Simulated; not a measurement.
# Ga$_{23}$Sb$_{24}$Mo: single-point calculation (part 1 of 2)

Ga$_{23}$Sb$_{24}$Mo (defect cell, 48 atoms in the cell), computed with DFT PBE, scalar-relativistic, plane waves, PAW, spin-polarised.

The structure derives from a Materials Project entry.

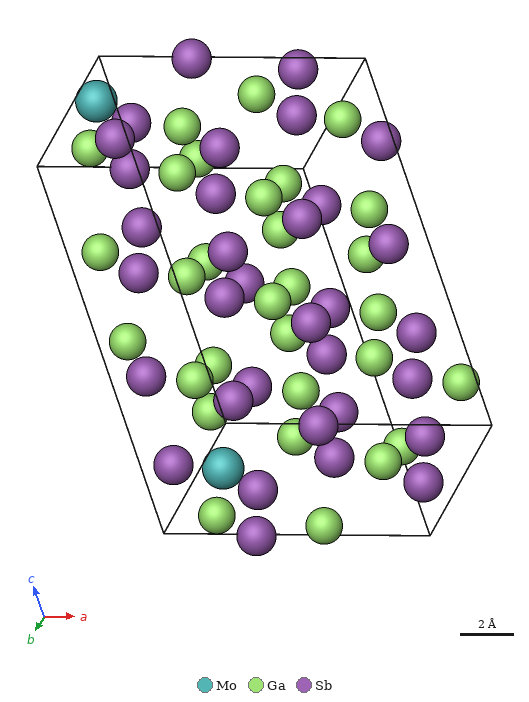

The structure as given in the input (spheres-only view of the cell of the calculation, seen at an oblique angle). An atom can appear more than once, as a periodic image.

### Input
```yaml
crystal:
  lattice:
    - [6.480779, -3.741679, 7.132965]
    - [-6.480779, 3.741679, 7.132965]
    - [-6.480779, -11.225038, -7.132964]
  atoms:
    - { symbol: Mo, position: [0.0854489291, 0.4080692519, 0.0003193441], spin: 1.33 }
    - { symbol: Ga, position: [0.5838582886, 0.9194394719, 0.0002714865] }
    - { symbol: Ga, position: [0.7480477456, 0.5830914648, 0.8326110423] }
    - { symbol: Ga, position: [0.2541041925, 0.0838914474, 0.8350212597] }
    - { symbol: Ga, position: [0.4191373687, 0.7534535838, 0.668365865] }
    - { symbol: Ga, position: [0.9151026116, 0.2540713944, 0.6644382734] }
    - { symbol: Ga, position: [0.082875089, 0.9187826227, 0.4991724323] }
    - { symbol: Ga, position: [0.5838296322, 0.419620855, 0.5010830763] }
    - { symbol: Ga, position: [0.7509923561, 0.0853340318, 0.3321227177] }
    - { symbol: Ga, position: [0.2508833075, 0.5900138228, 0.336144183] }
    - { symbol: Ga, position: [0.419246594, 0.2491638475, 0.1652574359] }
    - { symbol: Ga, position: [0.9155466577, 0.75056678, 0.1676138449] }
    - { symbol: Ga, position: [0.1606188559, 0.8335348934, 9.63014e-05] }
    - { symbol: Ga, position: [0.6690682715, 0.3329226393, 5.30817e-05] }
    - { symbol: Ga, position: [0.8355072162, -7.13566e-05, 0.8327034177] }
    - { symbol: Ga, position: [0.3311467661, 0.4997086582, 0.8342736004] }
    - { symbol: Ga, position: [0.4996440705, 0.1653250268, 0.6672380139] }
    - { symbol: Ga, position: [0.0010878924, 0.6664714719, 0.6661484265] }
    - { symbol: Ga, position: [0.1696156747, 0.3333322078, 0.5009370292] }
    - { symbol: Ga, position: [0.6687817182, 0.8323907239, 0.499266026] }
    - { symbol: Ga, position: [0.8324923975, 0.4981680077, 0.3329348419] }
    - { symbol: Ga, position: [0.3350067706, 0.0003701953, 0.3340161687] }
    - { symbol: Ga, position: [0.4968354418, 0.6655115931, 0.1658827246] }
    - { symbol: Ga, position: [0.0029102744, 0.1673258055, 0.1674613086] }
    - { symbol: Sb, position: [0.2604701382, 0.6001995479, 4.30952e-05], spin: 0.2 }
    - { symbol: Sb, position: [0.7725894166, 0.1052410353, 0.0001003623] }
    - { symbol: Sb, position: [0.9337111961, 0.770155374, 0.8313764391] }
    - { symbol: Sb, position: [0.4380799874, 0.2730104553, 0.8347614496] }
    - { symbol: Sb, position: [0.6053069549, 0.9381997318, 0.6666467431] }
    - { symbol: Sb, position: [0.1038029916, 0.4388434316, 0.6661136413] }
    - { symbol: Sb, position: [0.2704716467, 0.1047009754, 0.5000994426] }
    - { symbol: Sb, position: [0.7704079345, 0.6045777795, 0.5000679008] }
    - { symbol: Sb, position: [0.9387293751, 0.271623319, 0.3335331548] }
    - { symbol: Sb, position: [0.437798069, 0.7728009901, 0.3340955092] }
    - { symbol: Sb, position: [0.6034558046, 0.4383875434, 0.1654054157] }
    - { symbol: Sb, position: [0.102396719, 0.9388300033, 0.1687732089] }
    - { symbol: Sb, position: [0.3520153396, 0.0164442089, 0.0001911108] }
    - { symbol: Sb, position: [0.8633570212, 0.5190415689, 6.54303e-05], spin: 0.2 }
    - { symbol: Sb, position: [0.0230747347, 0.1871437206, 0.8312895373], spin: 0.2 }
    - { symbol: Sb, position: [0.5191881475, 0.6854502061, 0.8341851802] }
    - { symbol: Sb, position: [0.6860923587, 0.3523724153, 0.6666601835] }
    - { symbol: Sb, position: [0.1891307447, 0.8545484453, 0.6668973973] }
    - { symbol: Sb, position: [0.3553613214, 0.5215627977, 0.5009845535] }
    - { symbol: Sb, position: [0.8545783506, 0.020779194, 0.4995015497] }
    - { symbol: Sb, position: [0.0194864207, 0.6858938703, 0.3336025366] }
    - { symbol: Sb, position: [0.5223284886, 0.1877206012, 0.3333205636] }
    - { symbol: Sb, position: [0.6851997053, 0.8514186885, 0.1662718992] }
    - { symbol: Sb, position: [0.1920515307, 0.3562348166, 0.1693694953], spin: 0.2 }
magnetization:
  spin_polarized: true
basis:
  ecutwfc: 420
  fft_grid_basis: typed
kpoints:
  mp_grid: { grid: [1, 1, 1] }
hamiltonian:
  xc: pbe
  pseudopotentials: { kind: paw }
scf:
  occupations: { method: gaussian, width: 0.05 }
output:
  forces: true
  stress: false
  eigenvalues: true
  bader: true
  write_density: true
  volumetric_format: npy
  populations: true
```

Hardware: 8 threads of Arm Neoverse V2, 24 GiB of memory available, shared host.

Run as:
```bash
dft run input.yaml --threads 8 --pin off --max-ram 16384MiB --backend cpu --events-out ev --progress --plain --runs-dir out
```

### Output
```
Engine: dft, aarch64-unknown-linux-gnu
Pseudopotentials: kind: paw
Pseudopotential: Mo, paw, valence charge 14, recommended cutoff 420 eV (normal), Mo.paw
Pseudopotential: Ga, paw, valence charge 13, recommended cutoff 420 eV (normal), Ga.paw
Pseudopotential: Sb, paw, valence charge 15, recommended cutoff 420 eV (normal), Sb.paw
Functional definition: PBE
  parameter kappa = 0.804
  parameter beta = 0.06672455060314922
  exchange = pbe_x(kappa = kappa, mu = beta*pi^2/3)
  correlation = pbe_c(beta = beta)
Crystal: 48 atoms, lattice volume = 1383.738 Å³
Basis set: ecut = 420 eV, 27057 PW (Γ), exchange–correlation on 144×144×200 points (8 copies of the dense FFT grid, shifted against one another)
Bands: 406, of which v1, the nominal top of the filled ones, is band 337 counted from 1 (336 counted from 0)
Symmetry: 1 space group operations
Space group: P1 (ITA 1), of the structure as read, at distance tolerance 1.1e-4 Å
Magnetic group: BNS 1.1 (UNI 1), of the structure as read, at distance tolerance 1.1e-4 Å
k-points: 1
Non-local potential: Mo, projectors of the file, l = 0: 3, l = 1: 2, l = 2: 2, l = 3: 1
Non-local potential: Ga, projectors of the file, l = 0: 2, l = 1: 2, l = 2: 3, l = 3: 1
Non-local potential: Sb, projectors of the file, l = 0: 2, l = 1: 2, l = 2: 2, l = 3: 2
PAW form: soft (Blöchl's): semilocal exchange-correlation on the pseudo side does not see the compensation charge
PAW one-centre angular grid: Mo, 590 points (default); XC on 64 Gauss nodes
PAW one-centre angular grid: Ga, 590 points (default); XC on 64 Gauss nodes
PAW one-centre angular grid: Sb, 590 points (default); XC on 64 Gauss nodes
Initial density: superposition of atomic densities (chi_scale 0.1, normalization cell)
Starting moments: Σ|m| = 2.13 μB on 5 of 48 sites
Initial wavefunctions: pseudopotential atomic-orbital guess
Functional: x = pbe(κ = 0.804, μ = 0.2195149727645171), c = pbe(β = 0.06672455060314922)
iter 1 solved again at ethr=1.30e-3 eV; its pass at ethr=3.10e-3 eV (dr2=8.74e0 eV) is discarded
SCF iter   1: F=—  HF=-247596.724671 eV  |F-HF|=—  |Δ(HF+E_count)|=         —  Δρ=1.38e-2 (↑1.31e-2 ↓1.38e-2)  dr2=8.75e0  dr2_m=1.06e-1  M=2.076 μB ∫|m|=2.306 μB  β_m=0.30  ethr=1.30e-3  ⟨swp⟩=2.0  Hψ=3892  notcnv=0
Mixer restart at iter 1: flushing history
preconditioner: auto → Kerker (q_TF=auto, 2.419 Å⁻¹)  [metal: Δε(μ)=0.009 eV  Ē_g=13.165 eV  σ=0.050 eV  W_gap=0.10  n_scr=316 (ndim 8)  ℏωp=20.6 eV  f_vac=0.020  D(μ)=23.77/eV (n_scr^D=118)]
spin=Collinear: Kerker preconditioning applied to the charge; magnetization (m = ρ↑ − ρ↓) channel mixes plain (no charge-response kernel on spin).
SCF iter   2: F=—  HF=-247596.843378 eV  |F-HF|=—  |Δ(HF+E_count)|=   1.19e-1  Δρ=1.09e-2 (↑1.03e-2 ↓1.09e-2)  dr2=5.48e0  dr2_m=6.90e-2  M=2.106 μB ∫|m|=2.390 μB  β_m=0.65  ethr=1.30e-3  ⟨swp⟩=2.0  Hψ=938  notcnv=0
SCF iter   3: F=—  HF=-247597.354518 eV  |F-HF|=—  |Δ(HF+E_count)|=   5.11e-1  Δρ=2.85e-3 (↑2.85e-3 ↓2.75e-3)  dr2=8.70e-1  dr2_m=3.21e-3  M=2.143 μB ∫|m|=2.661 μB  β_m=0.62  ethr=8.14e-4  ⟨swp⟩=2.0  Hψ=1625  notcnv=0  defer=59
SCF iter   4: F=—  HF=-247597.172815 eV  |F-HF|=—  |Δ(HF+E_count)|=   1.82e-1  Δρ=1.29e-3 (↑1.29e-3 ↓1.24e-3)  dr2=3.41e-1  dr2_m=2.28e-4  M=2.182 μB ∫|m|=2.742 μB  β_m=0.76  ethr=1.29e-4  ⟨swp⟩=2.0  Hψ=1317  notcnv=0  defer=59
SCF iter   5: F=—  HF=-247597.206799 eV  |F-HF|=—  |Δ(HF+E_count)|=   3.40e-2  Δρ=6.12e-4 (↑6.12e-4 ↓6.05e-4)  dr2=6.06e-2  dr2_m=2.94e-5  M=2.196 μB ∫|m|=2.766 μB  β_m=0.88  ethr=5.06e-5  ⟨swp⟩=2.0  Hψ=988  notcnv=0  defer=59
SCF iter   6: F=—  HF=-247597.237509 eV  |F-HF|=—  |Δ(HF+E_count)|=   3.07e-2  Δρ=2.77e-4 (↑2.77e-4 ↓2.58e-4)  dr2=7.21e-3  dr2_m=1.11e-5  M=2.203 μB ∫|m|=2.774 μB  β_m=0.94  ethr=9.01e-6  ⟨swp⟩=2.0  Hψ=1540  notcnv=0  defer=59
SCF iter   7: F=—  HF=-247597.246037 eV  |F-HF|=—  |Δ(HF+E_count)|=   8.53e-3  Δρ=1.23e-4 (↑1.16e-4 ↓1.23e-4)  dr2=2.08e-3  dr2_m=1.41e-6  M=2.203 μB ∫|m|=2.771 μB  β_m=0.97  ethr=1.07e-6  ⟨swp⟩=2.0  Hψ=1487  notcnv=0  defer=59
SCF iter   8: F=—  HF=-247597.247679 eV  |F-HF|=—  |Δ(HF+E_count)|=   1.64e-3  Δρ=5.90e-5 (↑5.63e-5 ↓5.90e-5)  dr2=5.44e-4  dr2_m=4.09e-7  M=2.204 μB ∫|m|=2.770 μB  β_m=0.99  ethr=3.08e-7  ⟨swp⟩=2.0  Hψ=1487  notcnv=0  defer=59
SCF iter   9: F=—  HF=-247597.248011 eV  |F-HF|=—  |Δ(HF+E_count)|=   3.32e-4  Δρ=4.76e-5 (↑4.76e-5 ↓4.72e-5)  dr2=1.89e-4  dr2_m=7.76e-8  M=2.203 μB ∫|m|=2.769 μB  β_m=0.80  ethr=8.09e-8  ⟨swp⟩=2.0  Hψ=1239  notcnv=0  defer=59
SCF iter  10: F=—  HF=-247597.247974 eV  |F-HF|=—  |Δ(HF+E_count)|=   3.64e-5  Δρ=1.97e-5 (↑1.96e-5 ↓1.97e-5)  dr2=7.35e-5  dr2_m=5.51e-8  M=2.203 μB ∫|m|=2.769 μB  β_m=0.90  ethr=2.81e-8  ⟨swp⟩=2.0  Hψ=1238  notcnv=0  defer=59
SCF iter  11: F=—  HF=-247597.248005 eV  |F-HF|=—  |Δ(HF+E_count)|=   3.03e-5  Δρ=8.47e-6 (↑8.47e-6 ↓7.92e-6)  dr2=2.60e-5  dr2_m=2.12e-8  M=2.203 μB ∫|m|=2.769 μB  β_m=0.95  ethr=1.09e-8  ⟨swp⟩=2.0  Hψ=1486  notcnv=0  defer=59
SCF iter  12: F=—  HF=-247597.248009 eV  |F-HF|=—  |Δ(HF+E_count)|=   4.32e-6  Δρ=7.53e-6 (↑7.53e-6 ↓7.47e-6)  dr2=1.01e-5  dr2_m=4.45e-9  M=2.203 μB ∫|m|=2.769 μB  β_m=0.81  ethr=3.86e-9  ⟨swp⟩=2.0  Hψ=1238  notcnv=0  defer=59
SCF iter  13: F=—  HF=-247597.248008 eV  |F-HF|=—  |Δ(HF+E_count)|=   1.19e-6  Δρ=4.25e-6 (↑4.25e-6 ↓4.15e-6)  dr2=3.81e-6  dr2_m=1.50e-9  M=2.203 μB ∫|m|=2.769 μB  β_m=0.73  ethr=1.50e-9  ⟨swp⟩=2.0  Hψ=1238  notcnv=0  defer=59
SCF iter  14: F=—  HF=-247597.248009 eV  |F-HF|=—  |Δ(HF+E_count)|=   1.28e-6  Δρ=1.92e-6 (↑1.92e-6 ↓1.76e-6)  dr2=6.92e-7  dr2_m=1.31e-9  M=2.203 μB ∫|m|=2.769 μB  β_m=0.87  ethr=5.66e-10  ⟨swp⟩=2.0  Hψ=1362  notcnv=0  defer=59
SCF iter  15: F=—  HF=-247597.248009 eV  |F-HF|=—  |Δ(HF+E_count)|=   3.90e-7  Δρ=9.45e-7 (↑9.45e-7 ↓9.09e-7)  dr2=2.30e-7  dr2_m=6.00e-11  M=2.203 μB ∫|m|=2.769 μB  β_m=0.90  ethr=1.03e-10  ⟨swp⟩=2.0  Hψ=1486  notcnv=0  defer=59
SCF iter  16: F=—  HF=-247597.248009 eV  |F-HF|=—  |Δ(HF+E_count)|=   3.09e-8  Δρ=7.60e-7 (↑7.60e-7 ↓7.30e-7)  dr2=8.98e-8  dr2_m=4.42e-11  M=2.203 μB ∫|m|=2.769 μB  β_m=0.77  ethr=3.41e-11  ⟨swp⟩=2.0  Hψ=1238  notcnv=0  defer=59
SCF iter  17: F=-247597.248009 eV  HF=-247597.248009 eV  |F-HF|=8.61e-9  |Δ(HF+E_count)|=   1.78e-8  Δρ=3.97e-7 (↑3.97e-7 ↓3.90e-7)  dr2=3.63e-8  dr2_m=8.22e-12  M=2.203 μB ∫|m|=2.769 μB  ethr=1.33e-11  ⟨swp⟩=4.5  Hψ=3212  notcnv=0
SCF 1 converged in 17 iterations: F = -247597.248009 eV  dr2 = 3.63e-8
  greatest PAW one-centre occupation: 0.999 electrons in one spin orbital (limit 2), on the Mo atom at site 0 (counted from 0), in its partial waves of l = 0
```

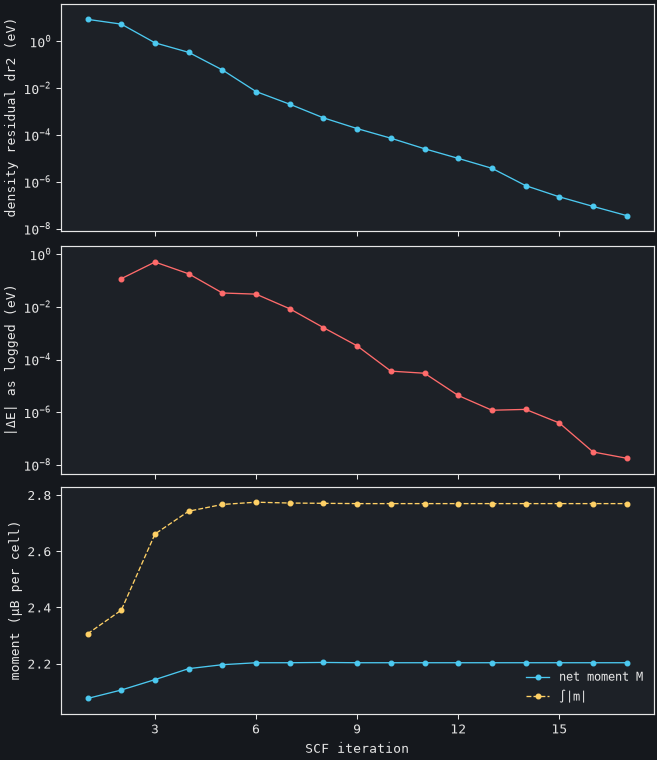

Convergence of the self-consistent field: density residual dr2, size of the energy change and magnetic moment against the SCF iteration. The residual falls at every step. The net moment goes from 2.1 to 2.2 μB per cell.

```
SCF converged after 17 iterations
Magnetization: 2.2029 μB (337.6014 up, 335.3986 down)
Absolute magnetization: 2.7416 μB (∫|ρ↑−ρ↓|, with the PAW one-centre terms)
Spin contamination: 0.2453 ħ² per cell (⟨S²⟩ above its minimum at these occupations)
Per-site moments (μB) at R_I (Å): [(1.3329418027138205, 1.0786405402316592), (0.0012112063335448567, 1.0898049068746267), (0.01623121579225265, 1.0897015860909585), (0.013519699527796945, 1.0943121017174597), (0.0008970650970426727, 1.0887173511430257), (0.010265058159745646, 1.0835017259203972), (0.0022433450052214733, 1.0855243062995137), (0.002266688074890949, 1.0856588472717674), (0.0008839541140739538, 1.088592228643172), (0.010251100576147414, 1.0834697702279128), (0.013480372123158165, 1.0942434101766652), (0.016289875194769682, 1.0897157860477207), (0.0177317031259693, 1.0936845856588502), (0.009629668923413236, 1.0857411452564125), (0.014693854484373839, 1.0825513460462786), (0.015567375749487371, 1.0889703175233625), (0.0061127094007035416, 1.0871041714899161), (0.004634924347024532, 1.0839099262245575), (0.004782774394913404, 1.0835077367963377), (0.004790446231380425, 1.0834194211664592), (0.006111932527692172, 1.0871188662127016), (0.004636648247575314, 1.0839395683342936), (0.015537317014122521, 1.089083801475613), (0.014696589213979169, 1.0826474969143673), (-0.012188003543119413, 1.0823906056746289), (-0.0004868770336538615, 1.0857411452564125), (-0.0005485936126771758, 1.0825513460462786), (0.0022918377047111507, 1.0889703175233625), (0.0022715993524471565, 1.0871041714899161), (-0.0003062389167197314, 1.0839099262245575), (0.00017461714525437896, 1.0835077367963377), (0.0001889047236765399, 1.0834194211664592), (0.00224662789574506, 1.0871188662127016), (-0.00032788241332215725, 1.0839395683342936), (0.0022718171976877028, 1.089083801475613), (-0.0005402992221313395, 1.0826474969143673), (0.0027435944346899345, 1.0898049068746267), (-0.021593432861570554, 1.0786405402316592), (-0.018537163057418336, 1.0813585538719663), (0.002241270123771766, 1.0897015860909585), (0.002995513958425073, 1.0835017259203972), (-0.0014416115728725252, 1.0887173511430257), (-0.002835367918985108, 1.0856588472717674), (-0.0028048451005282193, 1.0855243062995137), (0.0029930323884307095, 1.0834697702279128), (-0.0014641906315306804, 1.088592228643172), (0.0022647433827656166, 1.0897157860477207), (-0.018516472897227073, 1.08130076217139)]
Free energy (F): -247597.248009 eV
Harris-Foulkes:  -247597.248009 eV  (|F-HF|=8.61e-9)
Internal energy: -247597.220694 eV  (E = F + TS)
E sigma→0 (E₀):  -247597.234352 eV
Entropy (-TS):   -0.027315 eV (-0.569 meV/atom)
Fermi energy:    7.870554 eV
--- Per-component energies (eV) ---
  E_band       = -6434.737600
  E_kinetic    = 8075.656988
  E_local      = -93497.737881  (includes V_loc(G=0)·N_el)
  E_nonlocal   = 18610.691715
  E_hartree    = 42865.678589
  E_xc         = -5089.466595
  E_vxc        = -3864.857095  (∫ρ·V_xc dr)
  E_paw        = -158763.259695  (= ΣΔE_a)
  E_vpaw       = -21489.827434  (= ΣTr[D̂ρ^β])
  E_aug_tail   = -0.002547  (compensation charges beyond the density's cutoff)
  E_ewald      = -59798.781268
  E_smearing   = -0.027315  (= −TS)
  E_closure    = 0.000000  (closes the sum)
  Σ components = -247597.248009   (vs F -247597.248009, Δ=0.00e0)
```

Timing: the run behind this (48 atoms in its input) took 96 s of wall time on 8 threads of Arm Neoverse V2. The machine was shared, so the time is rough. The program was a development build.
